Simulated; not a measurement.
**RuH2 (triplet): PBE, r2SCAN, PBE0, B3LYP, r2SCAN0 over vertical spin and charge gaps and displaced geometries, def2-SVP**

Aim: run RuH2 (triplet) with these functionals over vertical spin and charge gaps and displaced geometries, and hold them against the top wave-function level at the same points.

Computed with an electronic-structure code, Gaussian basis. Level: def2-SVP, all electrons in the functionals.

Plan: PBE, r2SCAN, PBE0, B3LYP, r2SCAN0, at charge 0, triplet; charge 0, singlet; charge 0, quintet; charge 1, doublet; charge 1, quartet; displaced geometry v1; displaced geometry v2 (not every functional at every point).

22 further runs of the same task are left out: 8 that didn't finish, 14 set aside as unsound or not needed.

**1. What is computed**

The geometry is a PBE0/def2-TZVP stationary point (not a proven minimum). No spin-orbit coupling is included. Elements past krypton take def2 core potentials.

3 atoms, charge 0, spin multiplicity 3.

Atoms are counted from 1 here; the program's logs count them from 0.

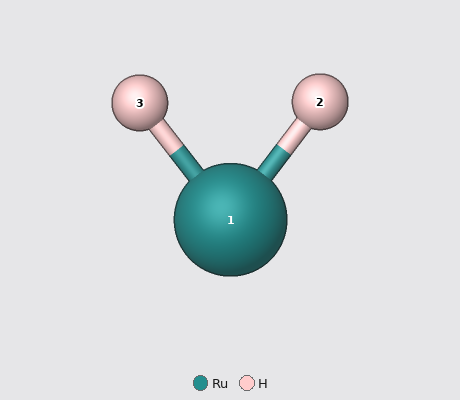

The geometry (ruthenium teal, hydrogen pink); atoms are numbered from 1 in the order of the file.

No dispersion term is added. B3LYP takes the VWN-RPA correlation.

The geometry shown and the zero of energy belong to the point charge 0, triplet. The yardstick, UCCSD(T), and other wave-function levels (R restricted, U unrestricted, valence and pair active spaces) come from earlier runs.

**2. PBE, charge 0, triplet**

in.yaml

```yaml
crystal:
  periodic: [false, false, false]
  atoms:
    - {symbol: Ru, position_ang: [0.000000, 0.000000, -0.024187]}
    - {symbol: H, position_ang: [0.000000, 0.949682, 1.212659]}
    - {symbol: H, position_ang: [0.000000, -0.949682, 1.212659]}
basis:
  gaussian: {orbitals: def2-SVP}
magnetization: {spin_polarized: true, initial_magnetization: 2}
hamiltonian: {xc: {name: PBE}}
output: {orbitals: {seedname: orbitals}}
```

Started as:

```bash
dft run in.yaml --threads 1 --pin off --events-out ev --progress --plain --max-ram 2393MiB
```

Standard output, shortened:

```text
Functional definition: PBE
  name "PBE"
  cite "Perdew, Burke & Ernzerhof, Phys. Rev. Lett. 77, 3865 (1996) doi:10.1103/PhysRevLett.77.3865"
  parent pbe
[...]
415 factors; their error is unknown
[...]
mean field -2612.39907203 eV, -96.0038951493 hartree, gradient 8.1e-6 eV, S^2 2.007866; 14 other end points of the search recorded, 0 dependent functions left out
reference -2612.39911969 eV, -96.0038969007 hartree; 10, 8 occupied and 31, 33 virtual orbitals, 415 factors
Total energy: -2612.39911969 eV, -96.0038969007 hartree
```

Run time: 18 s. Hardware: 1 thread of AMD EPYC, shared host.

From the report: ⟨S²⟩ of the determinant 2.008 (pure triplet: 2.00).

**3. PBE, charge 0, singlet**

Edit in.yaml of step 2 so:

```diff
@@ -8,3 +8,3 @@
   gaussian: {orbitals: def2-SVP}
-magnetization: {spin_polarized: true, initial_magnetization: 2}
+magnetization: {spin_polarized: true, initial_magnetization: 0}
 hamiltonian: {xc: {name: PBE}}
```

The command is unchanged.

Standard output, shortened:

```text
Functional definition: PBE
  name "PBE"
  cite "Perdew, Burke & Ernzerhof, Phys. Rev. Lett. 77, 3865 (1996) doi:10.1103/PhysRevLett.77.3865"
  parent pbe
[...]
415 factors; their error is unknown
[...]
mean field -2612.07656507 eV, -95.9920432373 hartree, gradient 6.2e-6 eV, S^2 0.986866; 24 other end points of the search recorded, 0 dependent functions left out
reference -2612.07660862 eV, -95.9920448377 hartree; 9, 9 occupied and 32, 32 virtual orbitals, 415 factors
Total energy: -2612.07660862 eV, -95.9920448377 hartree
```

Run time: 37 s. Hardware: 1 thread of AMD EPYC, shared host.

From the report: ⟨S²⟩ of the determinant 0.987 (pure singlet: 0.00). The determinant is far from a pure spin state, so its energy mixes those of several spin states (harmless only where they are near-degenerate, as at dissociation).

From charge 0, triplet: +7.4 kcal/mol.

**4. PBE, charge 0, quintet**

Edit in.yaml of step 3 so:

```diff
@@ -8,3 +8,3 @@
   gaussian: {orbitals: def2-SVP}
-magnetization: {spin_polarized: true, initial_magnetization: 0}
+magnetization: {spin_polarized: true, initial_magnetization: 4}
 hamiltonian: {xc: {name: PBE}}
```

Same command.

Standard output, shortened:

```text
Functional definition: PBE
  name "PBE"
  cite "Perdew, Burke & Ernzerhof, Phys. Rev. Lett. 77, 3865 (1996) doi:10.1103/PhysRevLett.77.3865"
  parent pbe
[...]
415 factors; their error is unknown
[...]
mean field -2610.41217406 eV, -95.9308779956 hartree, gradient 7.5e-6 eV, S^2 6.006121; 14 other end points of the search recorded, 0 dependent functions left out
reference -2610.41221828 eV, -95.9308796207 hartree; 11, 7 occupied and 30, 34 virtual orbitals, 415 factors
Total energy: -2610.41221828 eV, -95.9308796207 hartree
```

Run time: 31 s. Hardware: 1 thread of AMD EPYC, shared host.

From the report: ⟨S²⟩ of the determinant 6.006 (pure quintet: 6.00).

From charge 0, triplet: +45.8 kcal/mol.

**5. PBE, charge 1, doublet**

Edit in.yaml of step 4 so:

```diff
@@ -8,3 +8,4 @@
   gaussian: {orbitals: def2-SVP}
-magnetization: {spin_polarized: true, initial_magnetization: 4}
+total_charge: 1
+magnetization: {spin_polarized: true, initial_magnetization: 1}
 hamiltonian: {xc: {name: PBE}}
```

Same command.

Standard output, shortened:

```text
Functional definition: PBE
  name "PBE"
  cite "Perdew, Burke & Ernzerhof, Phys. Rev. Lett. 77, 3865 (1996) doi:10.1103/PhysRevLett.77.3865"
  parent pbe
[...]
415 factors; their error is unknown
[...]
mean field -2603.58722572 eV, -95.6800657704 hartree, gradient 7.4e-6 eV, S^2 1.396514; 6 other end points of the search recorded, 0 dependent functions left out
reference -2603.58725905 eV, -95.6800669954 hartree; 9, 8 occupied and 32, 33 virtual orbitals, 415 factors
Total energy: -2603.58725905 eV, -95.6800669954 hartree
```

Wall time 19 s (1 thread of AMD EPYC, shared host).

From the report: ⟨S²⟩ of the determinant 1.397 (pure doublet: 0.75). The determinant is far from a pure spin state, so its energy mixes those of several spin states (harmless only where they are near-degenerate, as at dissociation).

From charge 0, triplet: +203.2 kcal/mol.

**6. PBE, charge 1, quartet**

Edit in.yaml of step 5 so:

```diff
@@ -9,3 +9,3 @@
 total_charge: 1
-magnetization: {spin_polarized: true, initial_magnetization: 1}
+magnetization: {spin_polarized: true, initial_magnetization: 3}
 hamiltonian: {xc: {name: PBE}}
```

The command is unchanged.

Standard output, shortened:

```text
Functional definition: PBE
  name "PBE"
  cite "Perdew, Burke & Ernzerhof, Phys. Rev. Lett. 77, 3865 (1996) doi:10.1103/PhysRevLett.77.3865"
  parent pbe
[...]
415 factors; their error is unknown
[...]
mean field -2603.95943075 eV, -95.6937440531 hartree, gradient 1.3e-6 eV, S^2 3.759629; 13 other end points of the search recorded, 0 dependent functions left out
reference -2603.95946546 eV, -95.6937453287 hartree; 10, 7 occupied and 31, 34 virtual orbitals, 415 factors
Total energy: -2603.95946546 eV, -95.6937453287 hartree
```

It took 16 s on 1 thread of AMD EPYC, shared host.

From the report: ⟨S²⟩ of the determinant 3.760 (pure quartet: 3.75).

From charge 0, triplet: +194.6 kcal/mol.

**7. PBE, displaced geometry v1**

in.yaml

```yaml
crystal:
  periodic: [false, false, false]
  atoms:
    - {symbol: Ru, position_ang: [-0.000453, -0.000264, -0.023552]}
    - {symbol: H, position_ang: [-0.001286, 0.933275, 1.202141]}
    - {symbol: H, position_ang: [0.046678, -0.906779, 1.159527]}
basis:
  gaussian: {orbitals: def2-SVP}
magnetization: {spin_polarized: true, initial_magnetization: 2}
hamiltonian: {xc: {name: PBE}}
output: {orbitals: {seedname: orbitals}}
```

The command is unchanged.

Standard output, shortened:

```text
Functional definition: PBE
  name "PBE"
  cite "Perdew, Burke & Ernzerhof, Phys. Rev. Lett. 77, 3865 (1996) doi:10.1103/PhysRevLett.77.3865"
  parent pbe
[...]
415 factors; their error is unknown
[...]
mean field -2612.33963559 eV, -96.0017109004 hartree, gradient 8.5e-6 eV, S^2 2.006623; 15 other end points of the search recorded, 0 dependent functions left out
reference -2612.33968358 eV, -96.0017126640 hartree; 10, 8 occupied and 31, 33 virtual orbitals, 415 factors
Total energy: -2612.33968358 eV, -96.0017126640 hartree
```

It took 20 s on 1 thread of AMD EPYC, shared host.

From the report: ⟨S²⟩ of the determinant 2.007 (pure triplet: 2.00).

From charge 0, triplet: +1.4 kcal/mol.

**8. PBE, displaced geometry v2**

in.yaml

```yaml
crystal:
  periodic: [false, false, false]
  atoms:
    - {symbol: Ru, position_ang: [0.002475, 0.000153, -0.024334]}
    - {symbol: H, position_ang: [-0.162399, 0.958209, 1.224106]}
    - {symbol: H, position_ang: [-0.085779, -0.973579, 1.215926]}
basis:
  gaussian: {orbitals: def2-SVP}
magnetization: {spin_polarized: true, initial_magnetization: 2}
hamiltonian: {xc: {name: PBE}}
output: {orbitals: {seedname: orbitals}}
```

Launched as before.

Standard output, shortened:

```text
Functional definition: PBE
  name "PBE"
  cite "Perdew, Burke & Ernzerhof, Phys. Rev. Lett. 77, 3865 (1996) doi:10.1103/PhysRevLett.77.3865"
  parent pbe
[...]
415 factors; their error is unknown
[...]
mean field -2612.39783666 eV, -96.0038497504 hartree, gradient 4.9e-6 eV, S^2 2.008604; 15 other end points of the search recorded, 0 dependent functions left out
reference -2612.39788411 eV, -96.0038514941 hartree; 10, 8 occupied and 31, 33 virtual orbitals, 415 factors
Total energy: -2612.39788411 eV, -96.0038514941 hartree
```

It took 19 s on 1 thread of AMD EPYC, shared host.

From the report: ⟨S²⟩ of the determinant 2.009 (pure triplet: 2.00).

From charge 0, triplet: 0.0 kcal/mol.

**9. r2SCAN, charge 0, triplet**

in.yaml

```yaml
crystal:
  periodic: [false, false, false]
  atoms:
    - {symbol: Ru, position_ang: [0.000000, 0.000000, -0.024187]}
    - {symbol: H, position_ang: [0.000000, 0.949682, 1.212659]}
    - {symbol: H, position_ang: [0.000000, -0.949682, 1.212659]}
basis:
  gaussian: {orbitals: def2-SVP}
magnetization: {spin_polarized: true, initial_magnetization: 2}
hamiltonian: {xc: {name: r2SCAN}}
output: {forces: true}
```

The command is unchanged.

Standard output:

```text
Functional definition: r2SCAN
  name "r2SCAN"
  cite "Furness, Kaplan, Ning, Perdew & Sun, J. Phys. Chem. Lett. 11, 8208 (2020) doi:10.1021/acs.jpclett.0c02405"
  cite "Furness, Kaplan, Ning, Perdew & Sun, J. Phys. Chem. Lett. 11, 9248 (2020) doi:10.1021/acs.jpclett.0c03077"
  parent r2scan
  parameter k0 = 0.174
  parameter k1 = 0.065
  parameter a1 = 4.9479
  exchange = r2scan_x(k0 = k0, k1 = k1, a1 = a1)
  correlation = r2scan_c
415 factors; their error is unknown
mean field evaluation 1: about -2609.2701 eV, gradient 2.6e1 eV
mean field evaluation 2: about -2581.2853 eV, gradient 7.4e1 eV
mean field evaluation 4: about -2612.7582 eV, gradient 5.1e0 eV
mean field evaluation 8: about -2612.8774 eV, gradient 7.1e-2 eV
mean field evaluation 16: about -2612.8775 eV, gradient 5.7e-5 eV
mean field evaluation 32: about -2612.5602 eV, gradient 8.3e-5 eV
mean field evaluation 64: about -2612.8903 eV, gradient 1.3e-1 eV
mean field evaluation 96: about -2612.8689 eV, gradient 1.3e0 eV
mean field -2612.87747823 eV, -96.0214762529 hartree, gradient 9.1e-6 eV, S^2 2.014056; 14 other end points of the search recorded, 0 dependent functions left out
the calculation of the forces begins
reference -2612.87749912 eV, -96.0214770207 hartree; 10, 8 occupied and 31, 33 virtual orbitals, 415 factors
Total energy: -2612.87749912 eV, -96.0214770207 hartree
Atom 0 at     0.000000     0.000000    -0.024187 Å, force    -0.000000     0.000000     0.005375 eV/Å
Atom 1 at     0.000000     0.949682     1.212659 Å, force     0.000000     0.039045    -0.002687 eV/Å
Atom 2 at     0.000000    -0.949682     1.212659 Å, force     0.000000    -0.039045    -0.002687 eV/Å
Dipole moment:     0.000000     0.000000    -0.552767 e Å
```

Wall time 39 s (1 thread of AMD EPYC, shared host).

From the report: ⟨S²⟩ of the determinant 2.014 (pure triplet: 2.00).

**10. r2SCAN, charge 0, singlet**

Edit in.yaml of step 9 so:

```diff
@@ -8,3 +8,3 @@
   gaussian: {orbitals: def2-SVP}
-magnetization: {spin_polarized: true, initial_magnetization: 2}
+magnetization: {spin_polarized: true, initial_magnetization: 0}
 hamiltonian: {xc: {name: r2SCAN}}
```

The command is unchanged.

Standard output:

```text
Functional definition: r2SCAN
  name "r2SCAN"
  cite "Furness, Kaplan, Ning, Perdew & Sun, J. Phys. Chem. Lett. 11, 8208 (2020) doi:10.1021/acs.jpclett.0c02405"
  cite "Furness, Kaplan, Ning, Perdew & Sun, J. Phys. Chem. Lett. 11, 9248 (2020) doi:10.1021/acs.jpclett.0c03077"
  parent r2scan
  parameter k0 = 0.174
  parameter k1 = 0.065
  parameter a1 = 4.9479
  exchange = r2scan_x(k0 = k0, k1 = k1, a1 = a1)
  correlation = r2scan_c
415 factors; their error is unknown
mean field evaluation 1: about -2607.0728 eV, gradient 2.9e1 eV
mean field evaluation 2: about -2517.7445 eV, gradient 1.1e2 eV
mean field evaluation 4: about -2611.3330 eV, gradient 8.1e0 eV
mean field evaluation 8: about -2611.6325 eV, gradient 1.9e-1 eV
mean field evaluation 16: about -2611.6125 eV, gradient 1.1e-3 eV
mean field evaluation 32: about -2612.5161 eV, gradient 4.0e-1 eV
mean field evaluation 64: about -2611.9942 eV, gradient 5.0e-2 eV
mean field evaluation 96: about -2612.3300 eV, gradient 3.5e-3 eV
mean field evaluation 128: about -2612.2105 eV, gradient 5.4e-1 eV
mean field evaluation 160: about -2612.1028 eV, gradient 4.5e-1 eV
mean field evaluation 192: about -2612.5249 eV, gradient 5.9e-2 eV
mean field -2612.50892757 eV, -96.0079322662 hartree, gradient 2.7e-6 eV, S^2 0.991363; 19 other end points of the search recorded, 0 dependent functions left out
the calculation of the forces begins
reference -2612.50894823 eV, -96.0079330253 hartree; 9, 9 occupied and 32, 32 virtual orbitals, 415 factors
Total energy: -2612.50894823 eV, -96.0079330253 hartree
Atom 0 at     0.000000     0.000000    -0.024187 Å, force    -0.000000     0.000000     0.179428 eV/Å
Atom 1 at     0.000000     0.949682     1.212659 Å, force     0.000000     0.010849    -0.089714 eV/Å
Atom 2 at     0.000000    -0.949682     1.212659 Å, force    -0.000000    -0.010849    -0.089714 eV/Å
Dipole moment:     0.000000     0.000000    -0.549647 e Å
```

Run time: 60 s. Hardware: 1 thread of AMD EPYC, shared host.

From the report: ⟨S²⟩ of the determinant 0.991 (pure singlet: 0.00). The determinant is far from a pure spin state, so its energy mixes those of several spin states (harmless only where they are near-degenerate, as at dissociation).

From charge 0, triplet: +8.5 kcal/mol.

**11. r2SCAN, charge 0, quintet**

Edit in.yaml of step 10 so:

```diff
@@ -8,4 +8,3 @@
   gaussian: {orbitals: def2-SVP}
-magnetization: {spin_polarized: true, initial_magnetization: 0}
+magnetization: {spin_polarized: true, initial_magnetization: 4}
 hamiltonian: {xc: {name: r2SCAN}}
-output: {forces: true}
```

Same command.

Standard output, shortened:

```text
Functional definition: r2SCAN
  name "r2SCAN"
  cite "Furness, Kaplan, Ning, Perdew & Sun, J. Phys. Chem. Lett. 11, 8208 (2020) doi:10.1021/acs.jpclett.0c02405"
  cite "Furness, Kaplan, Ning, Perdew & Sun, J. Phys. Chem. Lett. 11, 9248 (2020) doi:10.1021/acs.jpclett.0c03077"
  parent r2scan
[...]
415 factors; their error is unknown
[...]
mean field -2611.16819068 eV, -95.9586610941 hartree, gradient 8.8e-6 eV, S^2 6.013671; 21 other end points of the search recorded, 0 dependent functions left out
reference -2611.16821081 eV, -95.9586618340 hartree; 11, 7 occupied and 30, 34 virtual orbitals, 415 factors
Total energy: -2611.16821081 eV, -95.9586618340 hartree
```

Run time: 58 s. Hardware: 1 thread of AMD EPYC, shared host.

From the report: ⟨S²⟩ of the determinant 6.014 (pure quintet: 6.00).

From charge 0, triplet: +39.4 kcal/mol.

**12. r2SCAN, charge 1, doublet**

Edit in.yaml of step 11 so:

```diff
@@ -8,3 +8,5 @@
   gaussian: {orbitals: def2-SVP}
-magnetization: {spin_polarized: true, initial_magnetization: 4}
+total_charge: 1
+magnetization: {spin_polarized: true, initial_magnetization: 1}
 hamiltonian: {xc: {name: r2SCAN}}
+output: {forces: true}
```

Same command.

Standard output:

```text
Functional definition: r2SCAN
  name "r2SCAN"
  cite "Furness, Kaplan, Ning, Perdew & Sun, J. Phys. Chem. Lett. 11, 8208 (2020) doi:10.1021/acs.jpclett.0c02405"
  cite "Furness, Kaplan, Ning, Perdew & Sun, J. Phys. Chem. Lett. 11, 9248 (2020) doi:10.1021/acs.jpclett.0c03077"
  parent r2scan
  parameter k0 = 0.174
  parameter k1 = 0.065
  parameter a1 = 4.9479
  exchange = r2scan_x(k0 = k0, k1 = k1, a1 = a1)
  correlation = r2scan_c
415 factors; their error is unknown
mean field evaluation 1: about -2591.4554 eV, gradient 4.7e1 eV
mean field evaluation 2: about -2513.5039 eV, gradient 1.2e2 eV
mean field evaluation 4: about -2604.0575 eV, gradient 3.1e0 eV
mean field evaluation 8: about -2604.1764 eV, gradient 1.1e-1 eV
mean field evaluation 16: about -2604.1628 eV, gradient 1.1e-3 eV
mean field evaluation 32: about -2603.2999 eV, gradient 6.8e0 eV
mean field evaluation 64: about -2604.0458 eV, gradient 5.7e-4 eV
mean field evaluation 96: about -2603.7911 eV, gradient 1.5e0 eV
mean field evaluation 128: about -2604.0742 eV, gradient 3.1e0 eV
mean field -2604.16282987 eV, -95.7012188327 hartree, gradient 7.7e-7 eV, S^2 1.483433; 10 other end points of the search recorded, 0 dependent functions left out
the calculation of the forces begins
reference -2604.16283974 eV, -95.7012191954 hartree; 9, 8 occupied and 32, 33 virtual orbitals, 415 factors
Total energy: -2604.16283974 eV, -95.7012191954 hartree
Atom 0 at     0.000000     0.000000    -0.024187 Å, force     0.000000     0.000000    -0.699379 eV/Å
Atom 1 at     0.000000     0.949682     1.212659 Å, force    -0.000000    -0.547775     0.349689 eV/Å
Atom 2 at     0.000000    -0.949682     1.212659 Å, force     0.000000     0.547775     0.349689 eV/Å
Dipole moment:     0.000000     0.000000    -0.273193 e Å
```

It took 36 s on 1 thread of AMD EPYC, shared host.

From the report: ⟨S²⟩ of the determinant 1.483 (pure doublet: 0.75). The determinant is far from a pure spin state, so its energy mixes those of several spin states (harmless only where they are near-degenerate, as at dissociation).

From charge 0, triplet: +201.0 kcal/mol.

**13. r2SCAN, charge 1, quartet**

Edit in.yaml of step 12 so:

```diff
@@ -9,4 +9,3 @@
 total_charge: 1
-magnetization: {spin_polarized: true, initial_magnetization: 1}
+magnetization: {spin_polarized: true, initial_magnetization: 3}
 hamiltonian: {xc: {name: r2SCAN}}
-output: {forces: true}
```

Launched as before.

Standard output, shortened:

```text
Functional definition: r2SCAN
  name "r2SCAN"
  cite "Furness, Kaplan, Ning, Perdew & Sun, J. Phys. Chem. Lett. 11, 8208 (2020) doi:10.1021/acs.jpclett.0c02405"
  cite "Furness, Kaplan, Ning, Perdew & Sun, J. Phys. Chem. Lett. 11, 9248 (2020) doi:10.1021/acs.jpclett.0c03077"
  parent r2scan
[...]
415 factors; their error is unknown
[...]
mean field -2604.61888627 eV, -95.7179785963 hartree, gradient 5.1e-6 eV, S^2 3.766678; 14 other end points of the search recorded, 0 dependent functions left out
reference -2604.61889611 eV, -95.7179789581 hartree; 10, 7 occupied and 31, 34 virtual orbitals, 415 factors
Total energy: -2604.61889611 eV, -95.7179789581 hartree
```

Wall time 37 s (1 thread of AMD EPYC, shared host).

From the report: ⟨S²⟩ of the determinant 3.767 (pure quartet: 3.75).

From charge 0, triplet: +190.4 kcal/mol.

**14. r2SCAN, displaced geometry v1**

in.yaml

```yaml
crystal:
  periodic: [false, false, false]
  atoms:
    - {symbol: Ru, position_ang: [-0.000453, -0.000264, -0.023552]}
    - {symbol: H, position_ang: [-0.001286, 0.933275, 1.202141]}
    - {symbol: H, position_ang: [0.046678, -0.906779, 1.159527]}
basis:
  gaussian: {orbitals: def2-SVP}
magnetization: {spin_polarized: true, initial_magnetization: 2}
hamiltonian: {xc: {name: r2SCAN}}
```

Launched as before.

Standard output, shortened:

```text
Functional definition: r2SCAN
  name "r2SCAN"
  cite "Furness, Kaplan, Ning, Perdew & Sun, J. Phys. Chem. Lett. 11, 8208 (2020) doi:10.1021/acs.jpclett.0c02405"
  cite "Furness, Kaplan, Ning, Perdew & Sun, J. Phys. Chem. Lett. 11, 9248 (2020) doi:10.1021/acs.jpclett.0c03077"
  parent r2scan
[...]
415 factors; their error is unknown
[...]
mean field -2612.82842275 eV, -96.0196734974 hartree, gradient 1.5e-5 eV, S^2 2.011618; 15 other end points of the search recorded, 0 dependent functions left out
reference -2612.82844373 eV, -96.0196742682 hartree; 10, 8 occupied and 31, 33 virtual orbitals, 415 factors
Total energy: -2612.82844373 eV, -96.0196742682 hartree
```

Wall time 36 s (1 thread of AMD EPYC, shared host).

From the report: ⟨S²⟩ of the determinant 2.012 (pure triplet: 2.00).

From charge 0, triplet: +1.1 kcal/mol.

**15. r2SCAN, displaced geometry v2**

in.yaml

```yaml
crystal:
  periodic: [false, false, false]
  atoms:
    - {symbol: Ru, position_ang: [0.002475, 0.000153, -0.024334]}
    - {symbol: H, position_ang: [-0.162399, 0.958209, 1.224106]}
    - {symbol: H, position_ang: [-0.085779, -0.973579, 1.215926]}
basis:
  gaussian: {orbitals: def2-SVP}
magnetization: {spin_polarized: true, initial_magnetization: 2}
hamiltonian: {xc: {name: r2SCAN}}
```

Launched as before.

Standard output, shortened:

```text
Functional definition: r2SCAN
  name "r2SCAN"
  cite "Furness, Kaplan, Ning, Perdew & Sun, J. Phys. Chem. Lett. 11, 8208 (2020) doi:10.1021/acs.jpclett.0c02405"
  cite "Furness, Kaplan, Ning, Perdew & Sun, J. Phys. Chem. Lett. 11, 9248 (2020) doi:10.1021/acs.jpclett.0c03077"
  parent r2scan
[...]
415 factors; their error is unknown
[...]
mean field -2612.87120538 eV, -96.0212457302 hartree, gradient 8.1e-6 eV, S^2 2.015550; 15 other end points of the search recorded, 0 dependent functions left out
reference -2612.87122624 eV, -96.0212464965 hartree; 10, 8 occupied and 31, 33 virtual orbitals, 415 factors
Total energy: -2612.87122624 eV, -96.0212464965 hartree
```

Run time: 33 s. Hardware: 1 thread of AMD EPYC, shared host.

From the report: ⟨S²⟩ of the determinant 2.016 (pure triplet: 2.00).

From charge 0, triplet: +0.1 kcal/mol.

(Continued in part 2 of 3.)
